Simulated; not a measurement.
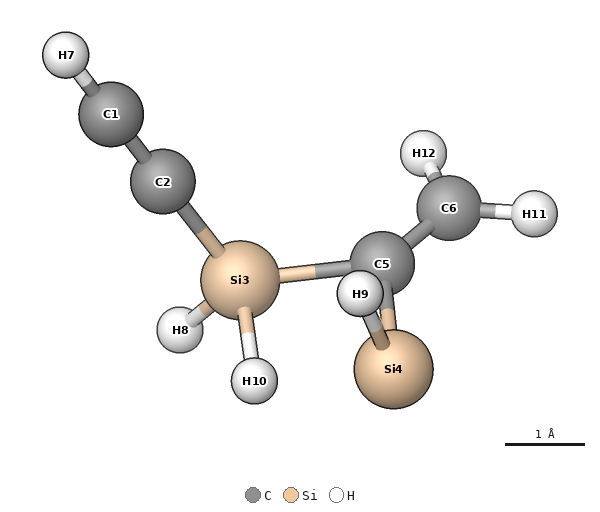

Fig. 1: The input geometry (ball-and-stick view, seen at a tilt; atoms are numbered from 1 in the order of the input).

**C$_{4}$H$_{6}$Si$_{2}$: molecular dynamics (part 1 of 3)**

- system: C$_{4}$H$_{6}$Si$_{2}$
- method: RKS BLYP-d4/def2-SVP

The geometry comes from this level: PBE0-D4/def2-TZVP. Figures and captions count atoms from 1; the log counts them from 0 in places.

### Input
```yaml
crystal:
  periodic: [false, false, false]
  atoms:
    - {symbol: C, position_ang: [-2.579262, -1.522191, 0.193212]}
    - {symbol: C, position_ang: [-1.489356, -1.161757, -0.176711]}
    - {symbol: Si, position_ang: [0.125109, -0.594786, -0.754241]}
    - {symbol: Si, position_ang: [2.036880, -0.334444, 0.939690]}
    - {symbol: C, position_ang: [0.878831, 0.869437, 0.008756]}
    - {symbol: C, position_ang: [0.743036, 2.188049, -0.078321]}
    - {symbol: H, position_ang: [-3.540721, -1.841358, 0.525744]}
    - {symbol: H, position_ang: [0.318356, -0.884618, -2.191790]}
    - {symbol: H, position_ang: [0.948149, -0.759143, 1.920272]}
    - {symbol: H, position_ang: [1.266585, -1.545074, -0.134018]}
    - {symbol: H, position_ang: [1.353406, 2.867776, 0.513726]}
    - {symbol: H, position_ang: [0.015890, 2.662809, -0.732320]}
basis:
  gaussian: {orbitals: def2-SVP}
hamiltonian: {xc: {name: BLYP}, dispersion: d4}
md: {timestep: 0.5 fs, n_steps: 50, ensemble: nvt_langevin, temperature: 500, initial_velocities: maxwell_boltzmann, friction: 0.01, seed: 893}
```

Run on 4 threads of Arm Neoverse V2, 23 GiB of memory available, shared host.

Launched with:
```bash
dft run in.yaml --threads 4 --pin off --events-out ev --progress --plain --max-ram 10444MiB
```

### What the program printed
```
Functional definition: BLYP
  name "BLYP"
  cite "Becke, Phys. Rev. A 38, 3098 (1988) doi:10.1103/PhysRevA.38.3098"
  cite "Lee, Yang & Parr, Phys. Rev. B 37, 785 (1988) doi:10.1103/PhysRevB.37.785"
  parameter beta = 0.0042
  parameter a = 0.04918
  parameter b = 0.132
  parameter c = 0.2533
  parameter d = 0.349
  exchange = b88_x(beta = beta)
  correlation = lyp_c(a = a, b = b, c = c, d = d)
1372 factors; their error is unknown
mean field evaluation 1: about -19968.8570 eV, gradient 7.8e1 eV
mean field evaluation 2: about -19877.1985 eV, gradient 1.6e2 eV
mean field evaluation 4: about -19985.4028 eV, gradient 1.8e1 eV
mean field evaluation 8: about -19986.5379 eV, gradient 9.0e-1 eV
mean field evaluation 16: about -19986.4495 eV, gradient 1.9e-3 eV
mean field -19986.44949933 eV, -734.4884717983 hartree, gradient 2.4e-5 eV, S^2 0.000000; 0 other end points of the search recorded, 0 dependent functions left out
the calculation of the forces begins
reference -19986.44988546 eV, -734.4884859883 hartree; 29, 29 occupied and 93, 93 virtual orbitals, 1372 factors
md step     0: t =     0.00 fs  T =   458.3 K  F+E_penalty+E_count = -19987.20010664 eV  E_kin = 0.710930 eV  (33 SCF iters)
these checks for a lower state are left out or cut short: starts, cluster_reference, orbital_swaps, neighbouring_geometries, increment
1372 factors; their error is unknown
mean field -19986.44695384 eV, -734.4883782534 hartree, gradient 1.2e-5 eV, S^2 0.000000; 0 other end points of the search recorded, 0 dependent functions left out
the calculation of the forces begins
reference -19986.44733994 eV, -734.4883924422 hartree; 29, 29 occupied and 93, 93 virtual orbitals, 1372 factors
md step     1: t =     0.50 fs  T =   452.2 K  F+E_penalty+E_count = -19987.19720720 eV  E_kin = 0.701435 eV  (34 SCF iters, 3 dispersion substeps)
[... from here on the SCF iterations and repeated set-up lines of each step are left out, up to the last step ...]
md step     2: t =     1.00 fs  T =   433.2 K  F+E_penalty+E_count = -19987.18107647 eV  E_kin = 0.671869 eV  (34 SCF iters, 3 dispersion substeps)
md step     3: t =     1.50 fs  T =   440.3 K  F+E_penalty+E_count = -19987.15940913 eV  E_kin = 0.683023 eV  (34 SCF iters, 3 dispersion substeps)
md step     4: t =     2.00 fs  T =   462.0 K  F+E_penalty+E_count = -19987.13815695 eV  E_kin = 0.716555 eV  (34 SCF iters, 3 dispersion substeps)
md step     5: t =     2.50 fs  T =   459.4 K  F+E_penalty+E_count = -19987.12003232 eV  E_kin = 0.712553 eV  (34 SCF iters, 3 dispersion substeps)
md step     6: t =     3.00 fs  T =   448.7 K  F+E_penalty+E_count = -19987.10416143 eV  E_kin = 0.695916 eV  (34 SCF iters, 3 dispersion substeps)
md step     7: t =     3.50 fs  T =   439.4 K  F+E_penalty+E_count = -19987.08446482 eV  E_kin = 0.681624 eV  (34 SCF iters, 3 dispersion substeps)
md step     8: t =     4.00 fs  T =   424.9 K  F+E_penalty+E_count = -19987.05493061 eV  E_kin = 0.659028 eV  (35 SCF iters, 3 dispersion substeps)
md step     9: t =     4.50 fs  T =   398.4 K  F+E_penalty+E_count = -19987.01726095 eV  E_kin = 0.617934 eV  (35 SCF iters, 3 dispersion substeps)
md step    10: t =     5.00 fs  T =   375.9 K  F+E_penalty+E_count = -19986.97352420 eV  E_kin = 0.583051 eV  (35 SCF iters, 3 dispersion substeps)
md step    11: t =     5.50 fs  T =   361.9 K  F+E_penalty+E_count = -19986.92837894 eV  E_kin = 0.561329 eV  (34 SCF iters, 3 dispersion substeps)
md step    12: t =     6.00 fs  T =   336.7 K  F+E_penalty+E_count = -19986.88974102 eV  E_kin = 0.522194 eV  (34 SCF iters, 3 dispersion substeps)
md step    13: t =     6.50 fs  T =   314.1 K  F+E_penalty+E_count = -19986.86238698 eV  E_kin = 0.487166 eV  (34 SCF iters, 3 dispersion substeps)
md step    14: t =     7.00 fs  T =   297.4 K  F+E_penalty+E_count = -19986.84810022 eV  E_kin = 0.461366 eV  (34 SCF iters, 3 dispersion substeps)
md step    15: t =     7.50 fs  T =   303.9 K  F+E_penalty+E_count = -19986.84705449 eV  E_kin = 0.471430 eV  (34 SCF iters, 3 dispersion substeps)
md step    16: t =     8.00 fs  T =   296.6 K  F+E_penalty+E_count = -19986.85894930 eV  E_kin = 0.460137 eV  (34 SCF iters, 3 dispersion substeps)
md step    17: t =     8.50 fs  T =   309.0 K  F+E_penalty+E_count = -19986.87780454 eV  E_kin = 0.479283 eV  (35 SCF iters, 3 dispersion substeps)
md step    18: t =     9.00 fs  T =   328.6 K  F+E_penalty+E_count = -19986.89961163 eV  E_kin = 0.509716 eV  (35 SCF iters, 3 dispersion substeps)
md step    19: t =     9.50 fs  T =   343.8 K  F+E_penalty+E_count = -19986.91990702 eV  E_kin = 0.533308 eV  (34 SCF iters, 3 dispersion substeps)
md step    20: t =    10.00 fs  T =   362.7 K  F+E_penalty+E_count = -19986.93424679 eV  E_kin = 0.562608 eV  (35 SCF iters, 3 dispersion substeps)
md step    21: t =    10.50 fs  T =   362.7 K  F+E_penalty+E_count = -19986.93806054 eV  E_kin = 0.562651 eV  (34 SCF iters, 3 dispersion substeps)
md step    22: t =    11.00 fs  T =   350.7 K  F+E_penalty+E_count = -19986.93143408 eV  E_kin = 0.543939 eV  (34 SCF iters, 3 dispersion substeps)
md step    23: t =    11.50 fs  T =   340.7 K  F+E_penalty+E_count = -19986.92189042 eV  E_kin = 0.528534 eV  (34 SCF iters, 3 dispersion substeps)
md step    24: t =    12.00 fs  T =   365.3 K  F+E_penalty+E_count = -19986.92043020 eV  E_kin = 0.566665 eV  (34 SCF iters, 3 dispersion substeps)
md step    25: t =    12.50 fs  T =   379.6 K  F+E_penalty+E_count = -19986.92958842 eV  E_kin = 0.588766 eV  (34 SCF iters, 3 dispersion substeps)
md step    26: t =    13.00 fs  T =   387.7 K  F+E_penalty+E_count = -19986.93889811 eV  E_kin = 0.601379 eV  (34 SCF iters, 3 dispersion substeps)
md step    27: t =    13.50 fs  T =   406.3 K  F+E_penalty+E_count = -19986.93848609 eV  E_kin = 0.630232 eV  (34 SCF iters, 3 dispersion substeps)
md step    28: t =    14.00 fs  T =   394.5 K  F+E_penalty+E_count = -19986.92511107 eV  E_kin = 0.611908 eV  (34 SCF iters, 3 dispersion substeps)
md step    29: t =    14.50 fs  T =   361.9 K  F+E_penalty+E_count = -19986.89767225 eV  E_kin = 0.561393 eV  (34 SCF iters, 3 dispersion substeps)
md step    30: t =    15.00 fs  T =   316.4 K  F+E_penalty+E_count = -19986.86236906 eV  E_kin = 0.490762 eV  (34 SCF iters, 3 dispersion substeps)
md step    31: t =    15.50 fs  T =   280.8 K  F+E_penalty+E_count = -19986.83098418 eV  E_kin = 0.435496 eV  (34 SCF iters, 3 dispersion substeps)
md step    32: t =    16.00 fs  T =   271.5 K  F+E_penalty+E_count = -19986.80829163 eV  E_kin = 0.421175 eV  (34 SCF iters, 3 dispersion substeps)
md step    33: t =    16.50 fs  T =   251.7 K  F+E_penalty+E_count = -19986.79580031 eV  E_kin = 0.390424 eV  (34 SCF iters, 3 dispersion substeps)
md step    34: t =    17.00 fs  T =   242.0 K  F+E_penalty+E_count = -19986.79660641 eV  E_kin = 0.375389 eV  (35 SCF iters, 3 dispersion substeps)
md step    35: t =    17.50 fs  T =   248.4 K  F+E_penalty+E_count = -19986.80832464 eV  E_kin = 0.385296 eV  (35 SCF iters, 3 dispersion substeps)
md step    36: t =    18.00 fs  T =   261.4 K  F+E_penalty+E_count = -19986.82827083 eV  E_kin = 0.405458 eV  (35 SCF iters, 3 dispersion substeps)
md step    37: t =    18.50 fs  T =   297.9 K  F+E_penalty+E_count = -19986.85742070 eV  E_kin = 0.462089 eV  (35 SCF iters, 3 dispersion substeps)
md step    38: t =    19.00 fs  T =   322.3 K  F+E_penalty+E_count = -19986.88930234 eV  E_kin = 0.499963 eV  (35 SCF iters, 3 dispersion substeps)
md step    39: t =    19.50 fs  T =   348.1 K  F+E_penalty+E_count = -19986.91865529 eV  E_kin = 0.540014 eV  (33 SCF iters, 3 dispersion substeps)
md step    40: t =    20.00 fs  T =   359.0 K  F+E_penalty+E_count = -19986.94242562 eV  E_kin = 0.556821 eV  (35 SCF iters, 3 dispersion substeps)
md step    41: t =    20.50 fs  T =   363.2 K  F+E_penalty+E_count = -19986.95801084 eV  E_kin = 0.563320 eV  (35 SCF iters, 3 dispersion substeps)
md step    42: t =    21.00 fs  T =   374.2 K  F+E_penalty+E_count = -19986.96559008 eV  E_kin = 0.580482 eV  (35 SCF iters, 3 dispersion substeps)
md step    43: t =    21.50 fs  T =   373.9 K  F+E_penalty+E_count = -19986.96521179 eV  E_kin = 0.579973 eV  (34 SCF iters, 3 dispersion substeps)
md step    44: t =    22.00 fs  T =   360.5 K  F+E_penalty+E_count = -19986.96082044 eV  E_kin = 0.559116 eV  (34 SCF iters, 3 dispersion substeps)
md step    45: t =    22.50 fs  T =   358.7 K  F+E_penalty+E_count = -19986.95598474 eV  E_kin = 0.556410 eV  (34 SCF iters, 3 dispersion substeps)
md step    46: t =    23.00 fs  T =   374.2 K  F+E_penalty+E_count = -19986.95160118 eV  E_kin = 0.580478 eV  (34 SCF iters, 3 dispersion substeps)
md step    47: t =    23.50 fs  T =   368.8 K  F+E_penalty+E_count = -19986.95064715 eV  E_kin = 0.571979 eV  (35 SCF iters, 3 dispersion substeps)
md step    48: t =    24.00 fs  T =   349.6 K  F+E_penalty+E_count = -19986.95459298 eV  E_kin = 0.542271 eV  (35 SCF iters, 3 dispersion substeps)
md step    49: t =    24.50 fs  T =   350.0 K  F+E_penalty+E_count = -19986.96137868 eV  E_kin = 0.542910 eV  (35 SCF iters, 3 dispersion substeps)
these checks for a lower state are left out or cut short: starts, cluster_reference, orbital_swaps, neighbouring_geometries, increment
1372 factors; their error is unknown
mean field evaluation 416: about -19986.2311 eV, gradient 1.1e-3 eV
mean field -19986.23111947 eV, -734.4804464864 hartree, gradient 1.6e-5 eV, S^2 0.000000; 0 other end points of the search recorded, 0 dependent functions left out
the calculation of the forces begins
reference -19986.23151032 eV, -734.4804608500 hartree; 29, 29 occupied and 93, 93 virtual orbitals, 1372 factors
1372 factors; their error is unknown
mean field -19986.23111947 eV, -734.4804464864 hartree, gradient 1.7e-5 eV, S^2 0.000000; 1 other end points of the search recorded, 0 dependent functions left out
the calculation of the forces begins
reference -19986.23151032 eV, -734.4804608500 hartree; 29, 29 occupied and 93, 93 virtual orbitals, 1372 factors
md step    50: t =    25.00 fs  T =   346.7 K  F+E_penalty+E_count = -19986.96785883 eV  E_kin = 0.537760 eV  (33 SCF iters, 3 dispersion substeps)
```

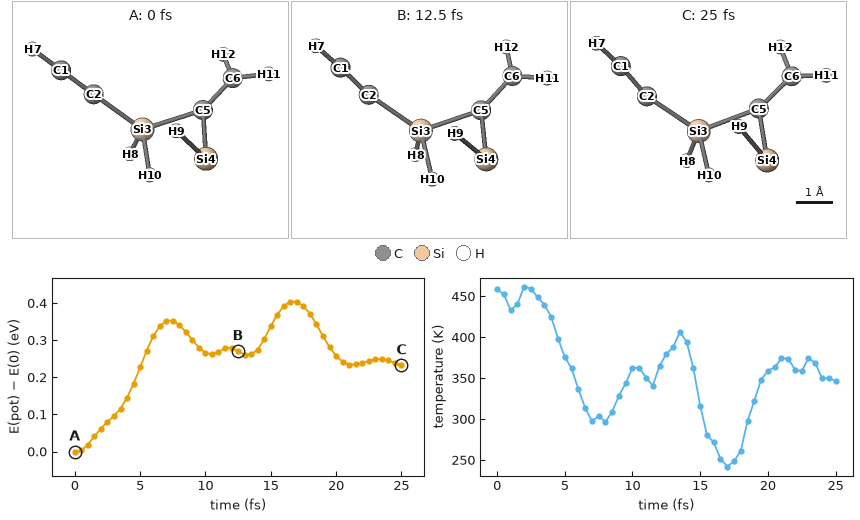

Fig. 2: Frames of the molecular dynamics (ball-and-stick, seen at a tilt) above the curves, on which the letters mark them. The trajectory kept here has 51 frames over 25 fs. The temperature starts at 458 K, ranges from 242 to 462 K and averages 337 K over the second half. The potential energy ends 0.232 eV above its first value. After an unweighted best fit of the last frame on the first, the root-mean-square displacement is 0.17 Å.

```
Total energy: -19986.96824968 eV, -734.5075355222 hartree
Atom 0 at    -2.559746    -1.566924     0.290394 Å, force     1.368599    -0.066400    -0.681955 eV/Å
Atom 1 at    -1.498116    -1.329386    -0.329436 Å, force    -1.351123    -0.051399     1.264743 eV/Å
Atom 2 at     0.132000    -0.642037    -0.814302 Å, force     0.186394    -0.211088    -0.655563 eV/Å
Atom 3 at     2.186432    -0.318610     0.922722 Å, force    -1.192115     0.218216    -0.350375 eV/Å
Atom 4 at     0.783010     0.858442     0.007097 Å, force     1.030201     0.335826     0.233436 eV/Å
Atom 5 at     0.654852     2.208852     0.097511 Å, force    -1.675048    -0.885797    -0.743993 eV/Å
Atom 6 at    -3.431147    -1.894943     0.866066 Å, force     0.251895     0.228257    -0.358897 eV/Å
Atom 7 at     0.409313    -0.926055    -2.309086 Å, force    -0.044040     0.195518     0.806656 eV/Å
Atom 8 at     1.040847    -0.679667     1.912520 Å, force     0.297073    -0.119186     0.135529 eV/Å
Atom 9 at     1.361818    -1.542714    -0.108467 Å, force    -0.185062     0.030474    -0.235036 eV/Å
Atom 10 at     1.318670     2.758044     0.772057 Å, force     0.070147     0.509494    -0.019333 eV/Å
Atom 11 at    -0.250681     2.714706    -0.400312 Å, force     1.243078    -0.183914     0.604788 eV/Å
Dipole moment:    -0.342232     0.005697    -0.025053 e Å
```

### Trajectory as extended XYZ (Å, eV, eV/Å), 38 of the 51 frames kept, from step=0 to step=50
```
12
Properties=species:S:1:pos:R:3:forces:R:3 step=0 time_fs=0.0 energy=-19987.20011 temperature=458.3
C    -2.5793   -1.5222    0.1932   -1.5543  -0.5115   0.5306
C    -1.4894   -1.1618   -0.1767    1.7071   0.5593  -0.5670
Si    0.1251   -0.5948   -0.7542   -0.3220  -0.1677  -0.4150
Si    2.0369   -0.3344    0.9397    0.6912  -0.0763   0.3559
C     0.8788    0.8694    0.0088    0.1320  -0.5938   0.0747
C     0.7430    2.1880   -0.0783   -0.0766   0.5978  -0.0567
H    -3.5407   -1.8414    0.5257   -0.5126  -0.1687   0.1756
H     0.3184   -0.8846   -2.1918    0.0659  -0.0547  -0.2595
H     0.9481   -0.7591    1.9203   -0.1432  -0.0746   0.2526
H     1.2666   -1.5451   -0.1340    0.0805  -0.1705  -0.0596
H     1.3534    2.8678    0.5137    0.3218   0.3804   0.3119
H     0.0159    2.6628   -0.7323   -0.3900   0.2803  -0.3436
12
Properties=species:S:1:pos:R:3:forces:R:3 step=1 time_fs=0.5 energy=-19987.19721 temperature=452.2
C    -2.5809   -1.5234    0.1961   -1.1547  -0.3892   0.4026
C    -1.4894   -1.1653   -0.1817    1.4128   0.4677  -0.4586
Si    0.1256   -0.5946   -0.7545   -0.3045  -0.1793  -0.3551
Si    2.0381   -0.3341    0.9402    0.7428  -0.0356   0.2419
C     0.8787    0.8710    0.0028    0.0936  -0.5658   0.1330
C     0.7396    2.1920   -0.0732   -0.5099   0.2397  -0.4983
H    -3.5372   -1.8434    0.5351   -0.6029  -0.1936   0.2057
H     0.3226   -0.8752   -2.1884    0.0733  -0.0889  -0.3454
H     0.9582   -0.7679    1.9164   -0.2229  -0.0764   0.3058
H     1.2749   -1.5468   -0.1354    0.0542  -0.1325  -0.0736
H     1.3598    2.8403    0.5208    0.5008   0.7643   0.5041
H    -0.0014    2.6650   -0.7320   -0.0827   0.1898  -0.0622
12
Properties=species:S:1:pos:R:3:forces:R:3 step=3 time_fs=1.5 energy=-19987.15941 temperature=440.3
C    -2.5850   -1.5256    0.2012   -0.3362  -0.1411   0.1272
C    -1.4889   -1.1716   -0.1921    0.6848   0.2396  -0.1891
Si    0.1269   -0.5948   -0.7554   -0.2559  -0.2005  -0.3059
Si    2.0416   -0.3338    0.9416    0.8017   0.0415   0.0142
C     0.8774    0.8744   -0.0092    0.0261  -0.5076   0.2616
C     0.7321    2.2004   -0.0636   -1.1484  -0.3486  -1.1655
H    -3.5334   -1.8480    0.5546   -0.6758  -0.2089   0.2296
H     0.3338   -0.8559   -2.1860    0.0744  -0.1424  -0.4452
H     0.9777   -0.7855    1.9113   -0.3592  -0.0747   0.3906
H     1.2881   -1.5523   -0.1385    0.0189  -0.0483  -0.0850
H     1.3772    2.7917    0.5353    0.7310   1.3228   0.7610
H    -0.0338    2.6700   -0.7307    0.4386   0.0683   0.4065
12
Properties=species:S:1:pos:R:3:forces:R:3 step=4 time_fs=2.0 energy=-19987.13816 temperature=462.0
C    -2.5877   -1.5268    0.2038    0.0816  -0.0184  -0.0181
C    -1.4881   -1.1748   -0.1972    0.2373   0.1012  -0.0221
Si    0.1279   -0.5947   -0.7559   -0.2201  -0.2279  -0.3239
Si    2.0435   -0.3337    0.9423    0.8102   0.0648  -0.0764
C     0.8770    0.8760   -0.0149   -0.0165  -0.4576   0.3264
C     0.7278    2.2046   -0.0588   -1.2374  -0.5323  -1.2913
H    -3.5337   -1.8512    0.5655   -0.6364  -0.1908   0.2128
H     0.3410   -0.8452   -2.1875    0.0666  -0.1620  -0.4449
H     0.9870   -0.7951    1.9113   -0.4028  -0.0637   0.4081
H     1.2957   -1.5568   -0.1395   -0.0054   0.0103  -0.0924
H     1.3895    2.7715    0.5447    0.6886   1.4316   0.7422
H    -0.0485    2.6721   -0.7286    0.6341   0.0450   0.5797
```

The run behind this (12 atoms in its input) took 60 s of wall time on 4 threads of Arm Neoverse V2. The machine was shared with other jobs. The program was a development build.
